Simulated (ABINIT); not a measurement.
# Dielectric function and optical constants of Ba2HN

Aim: the dielectric function of Ba2HN, and the optical constants that follow from it.

Program: ABINIT 10.8.3. Level of theory: DFT, PBE, plane waves with norm-conserving potentials (PseudoDojo 0.4.1), scalar-relativistic, independent-particle linear optical response without local fields. Results are calculated unless marked as measured.

## 1. The starting structure

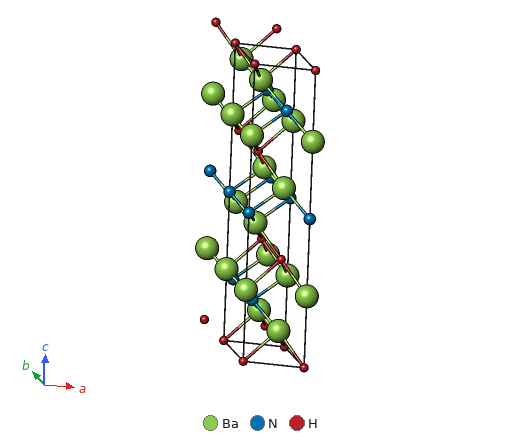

The cell as given, slightly off an axis (barium green, nitrogen blue, hydrogen red). 1×2×1 cells are drawn. This picture shows the conventional cell, with its axes. Bonds to atoms that aren't drawn are left out. Some periodic images of atoms are drawn too.

## 2. Ground state, bands and velocity matrix elements

First the ground state: is it a metal or has it a gap?

This step: DFT, PBE, plane waves with norm-conserving potentials (PseudoDojo 0.4.1), scalar-relativistic, ground state, bands at fixed density and velocity matrix elements (ABINIT 10.8.3).

Contents of run.abi:

```
# ground state, bands on a dense mesh, and the derivatives d/dk of the wave functions
ndtset 3

ngkpt1 7 7 7
shiftk1 0.0 0.0 0.0
tolvrs1 1.0d-12
nband1 17
prtden1 1

iscf2 -2
getden2 1
ngkpt2 10 10 10
shiftk2 0.0 0.0 0.0
kptopt2 1
nband2 43
nbdbuf2 4
tolwfr2 1.0d-14

optdriver3 8
wfk_task3 "wfk_ddk"
prtevk3 1
getwfk3 2
getden3 1
iscf3 -2
ngkpt3 10 10 10
shiftk3 0.0 0.0 0.0
kptopt3 1
nband3 43

nshiftk 1
occopt 3
tsmear 0.001837
ecut 45.0
nstep 80
iomode 3
chksymbreak 0
chkprim 0
chksymtnons 0
acell 3*1.0 Angstrom
rprim
  2.013000000000 1.162206091900 6.831000000000
  -2.013000000000 1.162206091900 6.831000000000
  0.000000000000 -2.324412183800 6.831000000000
natom 4
ntypat 3
znucl 56 7 1
typat 1 1 2 3
xred
  0.759960000000 0.759960000000 0.759960000000
  0.240040000000 0.240040000000 0.240040000000
  0.500000000000 0.500000000000 0.500000000000
  0.000000000000 0.000000000000 0.000000000000
pseudos "Ba.upf, N.upf, H.upf"
```

Run with:

```
$ mpirun -n 4 abinit run.abi
```

Numbers of over 12 decimals in the logs are rounded to 6 here.

The log of the run:

```text
DATASET    1 : space group R-3 m (#166); Bravais hR (rhombohedral)
 DATASET    2 : space group R-3 m (#166); Bravais hR (rhombohedral)
 DATASET    3 : space group R-3 m (#166); Bravais hR (rhombohedral)
            ngfft          90      90      90
                         0.03499    0.03499    0.03499    0.01749    0.01749    0.03499
                         0.03499    0.01749    0.01749    0.01749    0.00583    0.01749
                         0.01749    0.01749    0.01749    0.01749    0.01749    0.03499
                         0.03499    0.03499    0.03499    0.01749    0.03499    0.03499
                         0.03499    0.01749    0.03499    0.01749    0.00583    0.01749
                         0.01749    0.01749    0.01749    0.03499    0.03499    0.01749
                         0.00600    0.01200    0.01200    0.01200    0.01200    0.01200
                         0.01200    0.01200    0.00600    0.00600    0.01200    0.01200
                         0.01200    0.01200    0.01200    0.00600    0.00600    0.01200
                         0.01200    0.01200    0.00600    0.00600    0.01200    0.00600
                         0.00300    0.00200    0.00600    0.00600    0.00600    0.00600
                         0.00600    0.00600    0.00600    0.00600    0.00600    0.01200
                         0.01200    0.01200    0.01200    0.01200    0.01200    0.01200
                         0.00600    0.01200    0.01200    0.01200    0.01200    0.01200
                         0.01200    0.01200    0.00600    0.00600    0.01200    0.01200
                         0.01200    0.01200    0.01200    0.00600    0.00600    0.01200
[...]
== DATASET  1 ==================================================================
 Real(R)+Recip(G) space primitive vectors, cartesian coordinates (Bohr,Bohr^-1):
 R(1)=  3.8040187  2.1962512 12.9087192  G(1)=  0.1314399  0.0758869  0.0258223
 R(2)= -3.8040187  2.1962512 12.9087192  G(2)= -0.1314399  0.0758869  0.0258223
 R(3)=  0.0000000 -4.3925024 12.9087192  G(3)=  0.0000000 -0.1517738  0.0258223
 Unit cell volume ucvol=  6.4708161E+02 bohr^3
 Angles (23,13,12)=  3.23983589E+01  3.23983589E+01  3.23983589E+01 degrees
 getcut: wavevector=  0.0000  0.0000  0.0000  ngfft=  90  90  90
     iter   Etot(hartree)      deltaE(h)  residm     vres2
 ETOT  1  -66.646248895998    -6.665E+01 4.898E-02 3.015E+04
 ETOT  2  -65.585226120626     1.061E+00 3.191E-02 6.218E+04
 ETOT  3  -67.100239344190    -1.515E+00 1.160E-02 6.858E+03
 ETOT  4  -67.198514364032    -9.828E-02 8.643E-03 1.269E+03
 ETOT  5  -67.196020865850     2.493E-03 2.745E-03 7.473E+02
 ETOT  6  -67.207869531775    -1.185E-02 1.274E-03 6.179E+01
 ETOT  7  -67.208711363383    -8.418E-04 1.290E-03 8.095E-01
 ETOT  8  -67.208742316647    -3.095E-05 4.329E-04 1.537E-01
 ETOT  9  -67.208744099781    -1.783E-06 3.449E-04 8.971E-02
 ETOT 10  -67.208745205300    -1.106E-06 1.190E-04 1.533E-04
 ETOT 11  -67.208745206674    -1.374E-09 7.439E-05 4.485E-05
 ETOT 12  -67.208745207665    -9.906E-10 2.805E-05 1.293E-06
 ETOT 13  -67.208745207687    -2.234E-11 5.598E-05 2.081E-08
 ETOT 14  -67.208745207691    -4.050E-12 8.112E-06 6.946E-11
 ETOT 15  -67.208745207688     2.970E-12 4.050E-05 6.531E-12
 ETOT 16  -67.208745207686     2.373E-12 5.780E-06 5.409E-13
 At SCF step   16       vres2   =  5.41E-13 < tolvrs=  1.00E-12 =>converged.
 Cartesian components of stress tensor (hartree/bohr^3)
  sigma(1 1)= -2.21251444E-05  sigma(3 2)=  0.00000000E+00
  sigma(2 2)= -2.21251445E-05  sigma(3 1)=  0.00000000E+00
  sigma(3 3)= -3.24718643E-05  sigma(2 1)=  0.00000000E+00
 Mean square residual over all n,k,spin=   22.344E-09; max=  57.796E-07
 Fermi (or HOMO) energy (hartree) =   0.21890   Average Vxc (hartree)=  -0.33103
 Eigenvalues (hartree) for nkpt=  44  k points:
 kpt#   1, nband= 17, wtk=  0.00292, kpt=  0.0000  0.0000  0.0000 (reduced coord)
  -0.79584   -0.78949   -0.29797   -0.23634   -0.23634   -0.23327   -0.23176   -0.23176
  -0.16978    0.08978    0.14240    0.17382    0.17382    0.31846    0.31875    0.32793
   2.00000    2.00000    2.00000    2.00000    2.00000    2.00000    2.00000    2.00000
   2.00000    2.00000    2.00000    2.00000    2.00000    0.00000    0.00000    0.00000
kinetic             :  2.04959272382779E+01
hartree             :  1.14522266658082E+01
xc                  : -1.67869164555032E+01
Ewald energy        : -5.03801996732475E+01
psp_core            :  2.37364328518841E+00
local_psp           : -4.03006599515860E+01
non_local_psp       :  5.93723373316316E+00
internal            : -6.72087451578990E+01
'-kT*entropy'       : -4.97866047036267E-08
total_energy        : -6.72087452076856E+01
total_energy_eV     : -1.82884312495406E+03
 Cartesian components of stress tensor (hartree/bohr^3)
  sigma(1 1)= -2.21251444E-05  sigma(3 2)=  0.00000000E+00
  sigma(2 2)= -2.21251445E-05  sigma(3 1)=  0.00000000E+00
  sigma(3 3)= -3.24718643E-05  sigma(2 1)=  0.00000000E+00
-Cartesian components of stress tensor (GPa)         [Pressure=  7.5241E-01 GPa]
== DATASET  2 ==================================================================
 Real(R)+Recip(G) space primitive vectors, cartesian coordinates (Bohr,Bohr^-1):
 R(1)=  3.8040187  2.1962512 12.9087192  G(1)=  0.1314399  0.0758869  0.0258223
 R(2)= -3.8040187  2.1962512 12.9087192  G(2)= -0.1314399  0.0758869  0.0258223
 R(3)=  0.0000000 -4.3925024 12.9087192  G(3)=  0.0000000 -0.1517738  0.0258223
 Unit cell volume ucvol=  6.4708161E+02 bohr^3
 Angles (23,13,12)=  3.23983589E+01  3.23983589E+01  3.23983589E+01 degrees
 getcut: wavevector=  0.0000  0.0000  0.0000  ngfft=  90  90  90
 Mean square residual over all n,k,spin=   46.386E-16; max=  99.933E-16
 Eigenvalues (hartree) for nkpt= 116  k points:
 kpt#   1, nband= 43, wtk=  0.00100, kpt=  0.0000  0.0000  0.0000 (reduced coord)
  -0.79584   -0.78949   -0.29797   -0.23634   -0.23634   -0.23327   -0.23176   -0.23176
  -0.16978    0.08978    0.14240    0.17382    0.17382    0.31846    0.31875    0.32793
   0.32793    0.36504    0.38997    0.38997    0.40134    0.40134    0.44288    0.46424
   0.47511    0.47511    0.53676    0.61047    0.61047    0.66968    0.66968    0.71967
   0.72846    0.84504    0.85169    0.85257    0.85257    0.94332    0.94332    0.96179
== DATASET  3 ==================================================================
            ngfft          90      90      90
[...]
0.01200    0.01200    0.01200    0.01200    0.01200    0.01200
                         0.00600    0.01200    0.01200    0.01200    0.01200    0.01200
                         0.01200    0.01200    0.00600    0.00600    0.01200    0.01200
                         0.01200    0.01200    0.01200    0.00600    0.00600    0.01200
                         0.01200    0.01200    0.00600    0.00600    0.01200    0.00600
                         0.00300    0.00200    0.00600    0.00600    0.00600    0.00600
                         0.00600    0.00600    0.00600    0.00600    0.00600    0.01200
                         0.01200    0.01200    0.01200    0.01200    0.01200    0.01200
[shortened to cell, iterations, levels, energies and stress; the echo of variables, forces, comments, warnings and credits are left out]
```

It took 23 min on 4 MPI ranks of Intel Xeon at 2.70GHz, shared host; peak memory 0.4 GiB.

Numbers from this step:

- total energy: -67.21 Ha
- gap on the k-mesh: 1.081 eV
- direct gap on the mesh: 1.367 eV

There is a gap, 1.08 eV on this mesh (points off the mesh can give less), so no carriers' term is needed.

## 3. Optical response

The spectrum is a sum over vertical transitions between filled and empty bands at the fixed density, so many empty bands are needed.

This step: DFT, PBE, plane waves with norm-conserving potentials (PseudoDojo 0.4.1), scalar-relativistic, independent-particle linear optical response without local fields (ABINIT 10.8.3).

Contents of optic.abi:

```
&FILES
 ddkfile_1 = 'runo_DS3_1_EVK.nc',
 ddkfile_2 = 'runo_DS3_2_EVK.nc',
 ddkfile_3 = 'runo_DS3_3_EVK.nc',
 wfkfile = 'runo_DS2_WFK.nc'
/
&PARAMETERS
 broadening = 0.001470,
 domega = 0.0014700,
 maxomega = 0.58799,
 scissor = 0.0,
 tolerance = 0.002,
 nband_sum = 39
/
&COMPUTATIONS
 num_lin_comp = 2,
 lin_comp = 11, 33,
 num_nonlin_comp = 0,
 num_linel_comp = 0,
 num_nonlin2_comp = 0
/
```

Run with:

```
$ optic optic.abi
```

The log of the run:

```text

 OPTIC has originally been developed by
 S. Sharma, J. K. Dewhurst and C. Ambrosch-Draxl, Phys. Rev. B 67, 165332 (2003), and
 S. Sharma and C. Ambrosch-Draxl, Physica Scripta T 109 (2004).

 rprimd(bohr)      =   3.80402   2.19625  12.90872
                      -3.80402   2.19625  12.90872
                       0.00000  -4.39250  12.90872
 natom             =       4
 nkpt,mband        =     116      43
 ecut              =  45.00000 Ha
 newocc: new Fermi energy is       0.218684 , with nelect=     26.000000, Number of bisection calls: 24
 Fermi level: 5.9507  (eV)

 fermie            =   0.21868 Ha   5.95068 eV
 Scissor shift     =   0.00000 Ha
 Tolerance on closeness to singularities     =   0.00200 Ha
 Smearing factor      =   0.00147 Ha
 Will use the antiresonant approximation (meaning that the antiresonant terms are neglected)
 Will not perform the bands decomposition
 linear coeffs to be calculated :
 11 33
 non-linear coeffs to be calculated :

 electronic part of electro-optic coeffs to be calculated :

 non-linear coeffs (V2) to be calculated :

 linear optic matrix elements will be printed :0
 optic : Call pmat2cart
 No scissor shift to be applied. Returning to main optic routine.
 optic : Call linopt
  linopt            1           1
 calculated the component:           1           1   of dielectric function
  with broadening:         (0.000000,1.46999999999999995E-003)
 and scissors shift:   0.000000
 energy window:   47.324941      eV   1.739160      Ha
  linopt            3           3
 calculated the component:           3           3   of dielectric function
  with broadening:         (0.000000,1.46999999999999995E-003)
 and scissors shift:   0.000000
 energy window:   47.324941      eV   1.739160      Ha
 optic : Call nlinopt
 optic : Call linelop
 optic : Call nonlinopt

================================================================================

 Calculation completed.
-
program: optic
version: 10.8.3
start_datetime:
end_datetime:
overall_cpu_time:           0.8
overall_wall_time:           0.8
mpi_procs: 1
omp_threads: 1
...
```

It took 1.5 s on 1 thread; peak memory 0.07 GiB.

Numbers from this step:

```
electronic dielectric constant ε∞, mean over x, y and z (by symmetry where fewer were run) : 7.282
centre of weight of the strongest loss peak in the window                                  : 9.784 eV
```

The Im ε has structure finer than the step of the table below, so its rows give means over 1 eV, whole bins alone (the curve runs from 0.0400 to 15.9 eV). Peaks (eV: height): E ∥ x 2.0: 4.91, 2.3: 7.77, 2.6: 7.27, 3.0: 7.94, 3.5: 7.27, 3.9: 6.80, 4.8: 7.32; E ∥ z 2.3: 16.3, 3.3: 7.99, 6.3: 6.45, 6.9: 6.18, 14.3: 3.59.

Sum at mesh points, not converged in k; values under the direct gap are tails of Lorentzian lines. Table of Im ε by photon energy; means over each step:

| photon energy (eV) | E ∥ x | E ∥ z |
| --- | --- | --- |
| 1 | 0.204 | 0.210 |
| 2 | 4.18 | 5.13 |
| 3 | 6.38 | 6.99 |
| 4 | 5.26 | 3.19 |
| 5 | 5.70 | 3.40 |
| 6 | 4.33 | 5.30 |
| 7 | 3.11 | 5.23 |
| 8 | 2.73 | 2.94 |
| 9 | 1.60 | 0.871 |
| 10 | 1.03 | 0.885 |
| 11 | 0.758 | 0.479 |
| 12 | 0.979 | 0.867 |
| 13 | 1.19 | 1.33 |
| 14 | 2.80 | 2.69 |
| 15 | 2.17 | 2.21 |

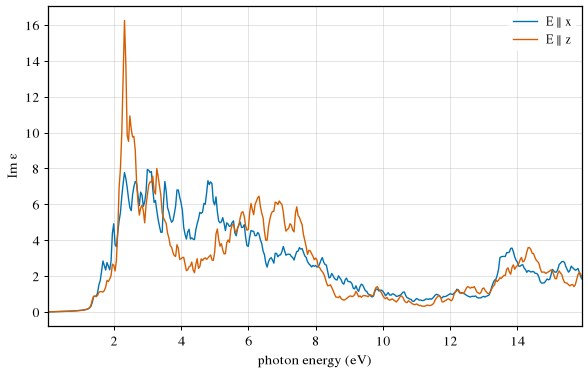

Im ε against photon energy.

The reflectivity at normal incidence has structure finer than the step of the table below, so its rows give means over 1 eV, whole bins alone (the curve runs from 0.0400 to 15.9 eV). Peaks (eV: height): E ∥ x 2.3: 33.0, 3.0: 32.0, 3.5: 30.3, 3.9: 29.6, 4.9: 33.1, 5.9: 29.4, 6.4: 29.6; E ∥ z 2.3: 45.0, 3.3: 33.9, 6.3: 30.9, 7.0: 35.3, 8.6: 51.0, 9.2: 16.5, 14.4: 20.6.

Sum at mesh points, not converged in k. Reflectivity at normal incidence against photon energy; means over each step:

| photon energy (eV) | E ∥ x (%) | E ∥ z (%) |
| --- | --- | --- |
| 1 | 23.4 | 23.3 |
| 2 | 29.4 | 32.9 |
| 3 | 28.3 | 30.5 |
| 4 | 24.7 | 17.5 |
| 5 | 27.9 | 18.2 |
| 6 | 26.7 | 25.6 |
| 7 | 20.6 | 29.9 |
| 8 | 23.9 | 42.5 |
| 9 | 18.4 | 23.5 |
| 10 | 8.05 | 7.37 |
| 11 | 3.40 | 2.05 |
| 12 | 4.35 | 4.62 |
| 13 | 7.35 | 7.24 |
| 14 | 16.4 | 14.7 |
| 15 | 12.9 | 15.4 |

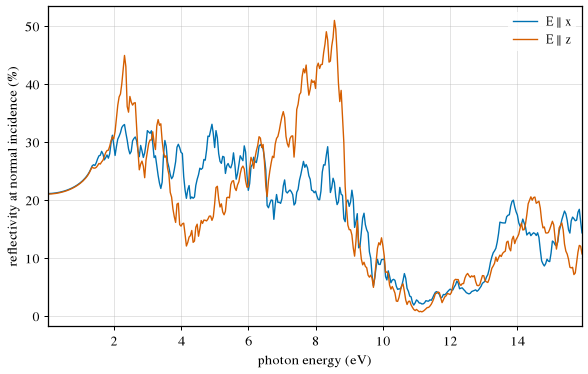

Reflectivity at normal incidence against photon energy.

The loss function −Im 1/ε at q → 0 has structure finer than the step of the table below, so its rows give means over 0.5 eV, whole bins alone (the curve runs from 0.0400 to 15.9 eV). Peaks (eV: height): E ∥ x 6.56: 0.393, 9.28: 0.819, 9.64: 0.995, 10.04: 0.841, 10.68: 0.772, 14.68: 0.507; E ∥ z 8.88: 1.42, 9.28: 1.14, 10.04: 1.13, 10.64: 0.828, 15.40: 0.551.

Sum at mesh points, not converged in k; values under the direct gap are tails of Lorentzian lines. Table of loss function −Im 1/ε at q → 0 by energy loss; means over each step:

| energy loss (eV) | E ∥ x | E ∥ z |
| --- | --- | --- |
| 0.5 | 5.0e-4 | 5.0e-4 |
| 1.0 | 0.00135 | 0.00134 |
| 1.5 | 0.0130 | 0.00945 |
| 2.0 | 0.0320 | 0.0182 |
| 2.5 | 0.0683 | 0.0846 |
| 3.0 | 0.0936 | 0.113 |
| 3.5 | 0.120 | 0.186 |
| 4.0 | 0.143 | 0.226 |
| 4.5 | 0.127 | 0.150 |
| 5.0 | 0.155 | 0.130 |
| 5.5 | 0.198 | 0.126 |
| 6.0 | 0.224 | 0.141 |
| 6.5 | 0.302 | 0.176 |
| 7.0 | 0.294 | 0.182 |
| 7.5 | 0.303 | 0.195 |
| 8.0 | 0.375 | 0.258 |
| 8.5 | 0.480 | 0.456 |
| 9.0 | 0.637 | 1.11 |
| 9.5 | 0.804 | 0.894 |
| 10.0 | 0.712 | 0.873 |
| 10.5 | 0.653 | 0.689 |
| 11.0 | 0.455 | 0.360 |
| 11.5 | 0.295 | 0.179 |
| 12.0 | 0.263 | 0.174 |
| 12.5 | 0.261 | 0.227 |
| 13.0 | 0.139 | 0.203 |
| 13.5 | 0.167 | 0.186 |
| 14.0 | 0.311 | 0.222 |
| 14.5 | 0.416 | 0.311 |
| 15.0 | 0.336 | 0.419 |
| 15.5 | 0.362 | 0.467 |

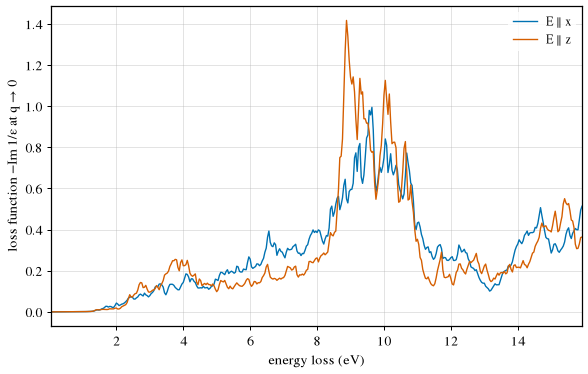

Loss function −Im 1/ε at q → 0 against energy loss.

At chosen wavelengths:

| wavelength (nm) | n x | k x | R (%) x | 1/α x | n z | k z | R (%) z | 1/α z |
| --- | --- | --- | --- | --- | --- | --- | --- | --- |
| 1550 | 2.78 | 0.009 | 22.2 | 13 µm | 2.78 | 0.009 | 22.1 | 13 µm |
| 800 | 3.19 | 0.220 | 27.5 | 289 nm | 3.09 | 0.171 | 26.2 | 373 nm |
| 633 | 3.39 | 0.639 | 31.1 | 79 nm | 3.46 | 0.382 | 30.9 | 132 nm |
| 532 | 3.15 | 1.220 | 32.7 | 35 nm | 3.61 | 2.165 | 44.5 | 20 nm |
| 405 | 2.66 | 1.473 | 31.6 | 22 nm | 2.52 | 1.425 | 30.1 | 23 nm |
| 308 | 2.00 | 1.457 | 28.1 | 17 nm | 1.69 | 0.887 | 15.8 | 28 nm |
| 248 | 1.97 | 1.514 | 29.1 | 13 nm | 2.30 | 0.720 | 19.3 | 27 nm |

Below the direct gap, k and the depth come from the tails of the Lorentzian lines, not from transitions.

Rows near the edge hang on the gap, which this functional as a rule makes too small, and phonon-assisted absorption is left out.

## 4. What came out

| Item | Value |
| --- | --- |
| electronic dielectric constant ε∞, mean over x, y and z (by symmetry where fewer were run) (independent particles) | 7.28 |
| centre of weight of the strongest loss peak in the window, first axis | 9.78 eV |

What this shows: At this level (PBE, independent particles) Ba2HN has a mean ε∞ = 7.28 and n = 2.78 at 1550 nm (E ∥ x). On the mesh the gap is 1.08 eV and the least direct gap 1.37 eV, so on this mesh the band edges lie at different points. The static values by axis are 7.29 (x), 7.26 (z). Excitons and phonon-assisted transitions are missing, and so are local fields; PBE gaps are as a rule too small, which pulls the onset down and ε∞ up. Spin-orbit coupling is left out although heavy atoms are present. The sum runs over mesh points 0.18 Å⁻¹ apart with no interpolation, so peaks are partly noise of the mesh and static values carry its error.

[Logs are printed without paths, hosts, clocks, repeated set-up lines and the standing remarks that a program may print on its own settings, such as how far it seeks lower states.]

[Hosts, paths, dates, database ids (printed as entryN), source tags and the programs' standing remarks are cut or masked in the printed files.]
